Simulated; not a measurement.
# C₅H₈: one molecule under many settings

Aim: run C₅H₈ under a spread of inputs, and see what each costs and gives.

Program: an electronic-structure code, Gaussian basis. Level of theory: the settings change from run to run. These are calculated values, not measurements.

## 1. The molecule

The structure was relaxed beforehand with PBE0-D4 in a triple-zeta def2 set.

SMILES `C=C/C=C/C`, 13 atoms, charge 0, spin multiplicity 1.

Atoms are counted from 1 here; the program's logs count them from 0.

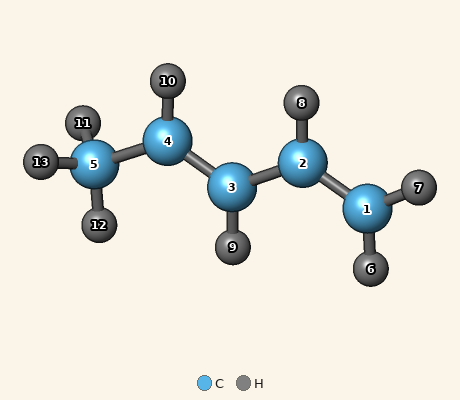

The geometry (carbon blue, hydrogen grey); atoms are numbered from 1 in the order of the file.

## 2. LC-wPBE/pcseg-2

in.yaml reads:

```yaml
crystal:
  periodic: [false, false, false]
  atoms:
    - {symbol: C, position_ang: [-0.759029, 2.042952, -1.520873]}
    - {symbol: C, position_ang: [-0.502280, 1.414037, -0.374132]}
    - {symbol: C, position_ang: [-0.026809, 0.051100, -0.276888]}
    - {symbol: C, position_ang: [0.227078, -0.570345, 0.876574]}
    - {symbol: C, position_ang: [0.715635, -1.968284, 1.005498]}
    - {symbol: H, position_ang: [-0.620180, 1.549282, -2.477430]}
    - {symbol: H, position_ang: [-1.114330, 3.065719, -1.540761]}
    - {symbol: H, position_ang: [-0.652531, 1.940143, 0.566675]}
    - {symbol: H, position_ang: [0.126671, -0.482387, -1.213983]}
    - {symbol: H, position_ang: [0.067760, -0.021190, 1.803634]}
    - {symbol: H, position_ang: [0.017500, -2.578233, 1.588433]}
    - {symbol: H, position_ang: [0.846496, -2.438444, 0.029122]}
    - {symbol: H, position_ang: [1.674007, -2.004340, 1.534152]}
basis:
  gaussian: {orbitals: pcseg-2}
hamiltonian: {xc: {name: LC-wPBE}}
output: {forces: true}
```

Launch:

```bash
$ dft run in.yaml --threads 4 --pin off --events-out ev --progress --plain --max-ram 10444MiB
```

Log, cut to the lines that bear on the results:

```text
Functional definition: LC-wPBE
  name "LC-wPBE"
  cite "Vydrov & Scuseria, J. Chem. Phys. 125, 234109 (2006) doi:10.1063/1.2409292"
  cite "Heyd & Scuseria, J. Chem. Phys. 120, 7274 (2004) doi:10.1063/1.1668634"
  cite "Ernzerhof & Perdew, J. Chem. Phys. 109, 3313 (1998) doi:10.1063/1.476928"
  cite "Perdew, Burke & Ernzerhof, Phys. Rev. Lett. 77, 3865 (1996) doi:10.1103/PhysRevLett.77.3865"
  parent pbe
[...]
1216 factors; their error is unknown
441 factors; integrals over basis functions are off by at most 3.0e-5 eV
[...]
mean field -5312.81998847 eV, -195.2425334177 hartree, gradient 9.9e-6 eV, S^2 0.000000; 0 other end points of the search recorded, 0 dependent functions left out
[...]
reference -5312.81998848 eV, -195.2425334180 hartree; 19, 19 occupied and 243, 243 virtual orbitals, 1216 factors
Total energy: -5312.81998848 eV, -195.2425334180 hartree
Atom 0 at    -0.759029     2.042952    -1.520873 Å, force     0.094681    -0.236510     0.379917 eV/Å
Atom 1 at    -0.502280     1.414037    -0.374132 Å, force    -0.218836     0.598178    -0.358261 eV/Å
Atom 2 at    -0.026809     0.051100    -0.276888 Å, force     0.224568    -0.611712     0.358644 eV/Å
Atom 3 at     0.227078    -0.570345     0.876574 Å, force    -0.138719     0.362568    -0.383747 eV/Å
Atom 4 at     0.715635    -1.968284     1.005498 Å, force     0.072514    -0.204138     0.050326 eV/Å
Atom 5 at    -0.620180     1.549282    -2.477430 Å, force    -0.003323     0.012708     0.049042 eV/Å
Atom 6 at    -1.114330     3.065719    -1.540761 Å, force     0.014252    -0.037497     0.016980 eV/Å
Atom 7 at    -0.652531     1.940143     0.566675 Å, force     0.002583    -0.016445    -0.063137 eV/Å
Atom 8 at     0.126671    -0.482387    -1.213983 Å, force    -0.006399     0.024246     0.062284 eV/Å
Atom 9 at     0.067760    -0.021190     1.803634 Å, force     0.008297    -0.028515    -0.051435 eV/Å
Atom 10 at     0.017500    -2.578233     1.588433 Å, force     0.050107     0.074511    -0.069336 eV/Å
Atom 11 at     0.846496    -2.438444     0.029122 Å, force    -0.010187     0.036435     0.073824 eV/Å
Atom 12 at     1.674007    -2.004340     1.534152 Å, force    -0.089539     0.026172    -0.065099 eV/Å
Dipole moment:     0.038583    -0.103459     0.082553 e Å
```

Wall time 2.9 s (4 threads of Arm Neoverse V2, shared host); peak memory 0.43 GiB.

Largest force 0.744 eV/Å, dipole 0.66 D.

## 3. PBE0/aug-pcseg-2

Options: unrestricted orbitals, finite nuclei.

Changes to in.yaml since step 2:

```diff
@@ -17,4 +17,4 @@
 basis:
-  gaussian: {orbitals: pcseg-2}
-hamiltonian: {xc: {name: LC-wPBE}}
-output: {forces: true}
+  gaussian: {orbitals: aug-pcseg-2, nuclear_model: gaussian}
+magnetization: {spin_polarized: true, initial_magnetization: 0}
+hamiltonian: {xc: {name: PBE0}}
```

Launched as before.

Log:

```text
Functional definition: PBE0
  name "PBE0"
  cite "Adamo & Barone, J. Chem. Phys. 110, 6158 (1999) doi:10.1063/1.478522"
  cite "Perdew, Burke & Ernzerhof, Phys. Rev. Lett. 77, 3865 (1996) doi:10.1103/PhysRevLett.77.3865"
  parent pbe
  parameter a = 0.25
  parameter kappa = 0.804
  parameter beta = 0.06672455060314922
  exchange = (1 - a)*pbe_x(kappa = kappa, mu = beta*pi^2/3) + a*exact_x
  correlation = pbe_c(beta = beta)
1504 factors; their error is unknown
mean field evaluation 1: about -5298.2374 eV, gradient 4.9e1 eV
mean field evaluation 2: about -5295.8613 eV, gradient 5.1e1 eV
mean field evaluation 4: about -5309.7901 eV, gradient 4.7e0 eV
mean field evaluation 8: about -5309.8927 eV, gradient 8.1e-2 eV
mean field evaluation 16: about -5309.8675 eV, gradient 1.6e-4 eV
mean field -5309.86751547 eV, -195.1340320362 hartree, gradient 7.2e-6 eV, S^2 0.000000; 0 other end points of the search recorded, 0 dependent functions left out
reference -5309.86756981 eV, -195.1340340329 hartree; 19, 19 occupied and 395, 395 virtual orbitals, 1504 factors
Total energy: -5309.86756981 eV, -195.1340340329 hartree
```

It took 15 s on 4 threads of Arm Neoverse V2, shared host; peak memory 1.7 GiB.

⟨S²⟩ 0.000.

## 4. r2SCAN50/aug-cc-pVTZ

Set apart from the defaults: charge +1, multiplicity 2, density fitting with cc-pVTZ-jkfit, D3(BJ) dispersion.

Changes to in.yaml since step 3:

```diff
@@ -17,4 +17,6 @@
 basis:
-  gaussian: {orbitals: aug-pcseg-2, nuclear_model: gaussian}
-magnetization: {spin_polarized: true, initial_magnetization: 0}
-hamiltonian: {xc: {name: PBE0}}
+  gaussian: {orbitals: aug-cc-pVTZ, fitting: {mean_field: cc-pVTZ-jkfit}}
+total_charge: 1
+magnetization: {spin_polarized: true, initial_magnetization: 1}
+hamiltonian: {xc: {name: r2SCAN50}, dispersion: d3bj}
+output: {forces: true}
```

Launched as before.

Log, cut to the lines that bear on the results:

```text
Warning: the engine holds no damping parameters fitted to this dispersion correction and functional, so the run takes those fitted to r2scan50 beside the three-body term, which d3bj leaves out (hamiltonian.dispersion, under Limitations)
Functional definition: r2SCAN50
  name "r2SCAN50"
  cite "Bursch, Neugebauer, Ehlert & Grimme, J. Chem. Phys. 156, 134105 (2022) doi:10.1063/5.0086040"
  cite "Furness, Kaplan, Ning, Perdew & Sun, J. Phys. Chem. Lett. 11, 8208 (2020) doi:10.1021/acs.jpclett.0c02405"
  cite "Furness, Kaplan, Ning, Perdew & Sun, J. Phys. Chem. Lett. 11, 9248 (2020) doi:10.1021/acs.jpclett.0c03077"
  parent r2scan
[...]
635 factors; integrals over basis functions are off by at most 7.0e-1 eV
[...]
mean field -5303.80664321 eV, -194.9112990886 hartree, gradient 4.1e-5 eV, S^2 0.806827; 0 other end points of the search recorded, 0 dependent functions left out
[...]
reference -5303.80665318 eV, -194.9112994549 hartree; 19, 18 occupied and 395, 396 virtual orbitals, 635 factors
[...]
Atom 2 at    -0.026809     0.051100    -0.276888 Å, force    -1.027063     2.664667    -3.113394 eV/Å
Atom 3 at     0.227078    -0.570345     0.876574 Å, force     0.631352    -1.561866     2.712154 eV/Å
Atom 4 at     0.715635    -1.968284     1.005498 Å, force    -0.123553     0.294824    -0.679768 eV/Å
Atom 5 at    -0.620180     1.549282    -2.477430 Å, force    -0.044454     0.155567     0.288721 eV/Å
Atom 6 at    -1.114330     3.065719    -1.540761 Å, force     0.108724    -0.307617     0.052141 eV/Å
Atom 7 at    -0.652531     1.940143     0.566675 Å, force     0.047801    -0.172752    -0.325289 eV/Å
Atom 8 at     0.126671    -0.482387    -1.213983 Å, force    -0.048498     0.170272     0.326488 eV/Å
Atom 9 at     0.067760    -0.021190     1.803634 Å, force     0.044322    -0.155033    -0.284598 eV/Å
Atom 10 at     0.017500    -2.578233     1.588433 Å, force     0.141281     0.345003    -0.018811 eV/Å
Atom 11 at     0.846496    -2.438444     0.029122 Å, force    -0.051613     0.180300     0.336071 eV/Å
Atom 12 at     1.674007    -2.004340     1.534152 Å, force    -0.325597     0.183309    -0.003762 eV/Å
Dipole moment:    -0.069359     0.192929    -0.073336 e Å
```

It took 19 s on 4 threads of Arm Neoverse V2, shared host; peak memory 1.1 GiB.

Largest force 4.225 eV/Å, ⟨S²⟩ 0.807.

## 5. PBE/aug-cc-pVTZ

Set apart from the defaults: charge +1, multiplicity 2, restricted open-shell orbitals, atoms shaken by 0.08 Å, finite nuclei, D3(BJ) dispersion.

in.yaml reads:

```yaml
crystal:
  periodic: [false, false, false]
  atoms:
    - {symbol: C, position_ang: [-0.869362, 1.897260, -1.541632]}
    - {symbol: C, position_ang: [-0.526363, 1.441028, -0.393812]}
    - {symbol: C, position_ang: [0.067967, 0.183202, -0.365106]}
    - {symbol: C, position_ang: [0.366854, -0.596490, 1.001365]}
    - {symbol: C, position_ang: [0.715490, -1.821641, 0.988010]}
    - {symbol: H, position_ang: [-0.642161, 1.463041, -2.536321]}
    - {symbol: H, position_ang: [-1.093921, 2.982743, -1.495754]}
    - {symbol: H, position_ang: [-0.674132, 1.983679, 0.543389]}
    - {symbol: H, position_ang: [0.134255, -0.461780, -1.140401]}
    - {symbol: H, position_ang: [0.135493, 0.017664, 1.843577]}
    - {symbol: H, position_ang: [0.023715, -2.533890, 1.647998]}
    - {symbol: H, position_ang: [0.772061, -2.447392, -0.002147]}
    - {symbol: H, position_ang: [1.594738, -2.172978, 1.599155]}
basis:
  gaussian: {orbitals: aug-cc-pVTZ, nuclear_model: gaussian}
total_charge: 1
magnetization: {spin_polarized: false, initial_magnetization: 1}
hamiltonian: {xc: {name: PBE}, dispersion: d3bj}
output: {forces: true}
```

Same command.

Log, cut to the lines that bear on the results:

```text
Functional definition: PBE
  name "PBE"
  cite "Perdew, Burke & Ernzerhof, Phys. Rev. Lett. 77, 3865 (1996) doi:10.1103/PhysRevLett.77.3865"
  parent pbe
[...]
1497 factors; their error is unknown
[...]
mean field -5298.63449676 eV, -194.7212262124 hartree, gradient 1.1e-5 eV, S^2 0.750000; 1 other end points of the search recorded, 0 dependent functions left out
[...]
reference -5298.63455230 eV, -194.7212282536 hartree; 19, 18 occupied and 395, 396 virtual orbitals, 1497 factors
Total energy: -5298.87976698 eV, -194.7302397270 hartree
Atom 0 at    -0.869362     1.897260    -1.541632 Å, force    -0.604674     4.157174    -4.693537 eV/Å
Atom 1 at    -0.526363     1.441028    -0.393812 Å, force     1.504145    -2.805952     4.200390 eV/Å
Atom 2 at     0.067967     0.183202    -0.365106 Å, force     0.241471    -1.375052     7.008828 eV/Å
Atom 3 at     0.366854    -0.596490     1.001365 Å, force    -3.016335     9.881823    -4.537888 eV/Å
Atom 4 at     0.715490    -1.821641     0.988010 Å, force     1.718863   -11.242123    -0.312283 eV/Å
Atom 5 at    -0.642161     1.463041    -2.536321 Å, force    -0.408599    -0.062803     0.632074 eV/Å
Atom 6 at    -1.093921     2.982743    -1.495754 Å, force    -0.597211    -0.486559    -0.758640 eV/Å
Atom 7 at    -0.674132     1.983679     0.543389 Å, force     0.029783     0.086314    -0.093585 eV/Å
Atom 8 at     0.134255    -0.461780    -1.140401 Å, force     0.406009    -1.664306    -3.069724 eV/Å
Atom 9 at     0.135493     0.017664     1.843577 Å, force     0.139682     0.240184     1.025344 eV/Å
Atom 10 at     0.023715    -2.533890     1.647998 Å, force     0.528250     1.228540    -0.632574 eV/Å
Atom 11 at     0.772061    -2.447392    -0.002147 Å, force     0.045085     1.473251     1.286929 eV/Å
Atom 12 at     1.594738    -2.172978     1.599155 Å, force     0.013531     0.569509    -0.055334 eV/Å
Dipole moment:     0.070713    -0.275380     0.184523 e Å
```

Wall time 12 s (4 threads of Arm Neoverse V2, shared host); peak memory 0.81 GiB.

Largest force 11.377 eV/Å.

## 6. revPBE/ANO-RCC-VTZP

Options: charge +1, multiplicity 2, D3(BJ) with three-body dispersion.

in.yaml reads:

```yaml
crystal:
  periodic: [false, false, false]
  atoms:
    - {symbol: C, position_ang: [-0.759029, 2.042952, -1.520873]}
    - {symbol: C, position_ang: [-0.502280, 1.414037, -0.374132]}
    - {symbol: C, position_ang: [-0.026809, 0.051100, -0.276888]}
    - {symbol: C, position_ang: [0.227078, -0.570345, 0.876574]}
    - {symbol: C, position_ang: [0.715635, -1.968284, 1.005498]}
    - {symbol: H, position_ang: [-0.620180, 1.549282, -2.477430]}
    - {symbol: H, position_ang: [-1.114330, 3.065719, -1.540761]}
    - {symbol: H, position_ang: [-0.652531, 1.940143, 0.566675]}
    - {symbol: H, position_ang: [0.126671, -0.482387, -1.213983]}
    - {symbol: H, position_ang: [0.067760, -0.021190, 1.803634]}
    - {symbol: H, position_ang: [0.017500, -2.578233, 1.588433]}
    - {symbol: H, position_ang: [0.846496, -2.438444, 0.029122]}
    - {symbol: H, position_ang: [1.674007, -2.004340, 1.534152]}
basis:
  gaussian: {orbitals: ANO-RCC-VTZP}
total_charge: 1
magnetization: {spin_polarized: true, initial_magnetization: 1}
hamiltonian: {xc: {name: revPBE}, dispersion: d3bjatm}
```

Launched as before.

Log:

```text
Functional definition: revPBE
  name "revPBE"
  cite "Zhang & Yang, Phys. Rev. Lett. 80, 890 (1998) doi:10.1103/PhysRevLett.80.890"
  cite "Perdew, Burke & Ernzerhof, Phys. Rev. Lett. 77, 3865 (1996) doi:10.1103/PhysRevLett.77.3865"
  parameter kappa = 1.245
  parameter beta = 0.06672455060314922
  exchange = pbe_x(kappa = kappa, mu = beta*pi^2/3)
  correlation = pbe_c(beta = beta)
1519 factors; their error is unknown
mean field evaluation 1: about -5291.7800 eV, gradient 5.9e1 eV
mean field evaluation 2: about -5276.9938 eV, gradient 7.6e1 eV
mean field evaluation 4: about -5308.0910 eV, gradient 1.3e1 eV
mean field evaluation 8: about -5309.0748 eV, gradient 3.5e-1 eV
mean field evaluation 16: about -5309.0211 eV, gradient 6.1e-3 eV
mean field -5309.02106892 eV, -195.1029256991 hartree, gradient 1.8e-5 eV, S^2 0.756573; 0 other end points of the search recorded, 0 dependent functions left out
reference -5309.02113065 eV, -195.1029279678 hartree; 19, 18 occupied and 243, 244 virtual orbitals, 1519 factors
Total energy: -5309.66131182 eV, -195.1264541915 hartree
Relativity: scalar
```

It took 7.5 s on 4 threads of Arm Neoverse V2, shared host; peak memory 0.53 GiB.

⟨S²⟩ 0.757.

[end of part 1 of 2]
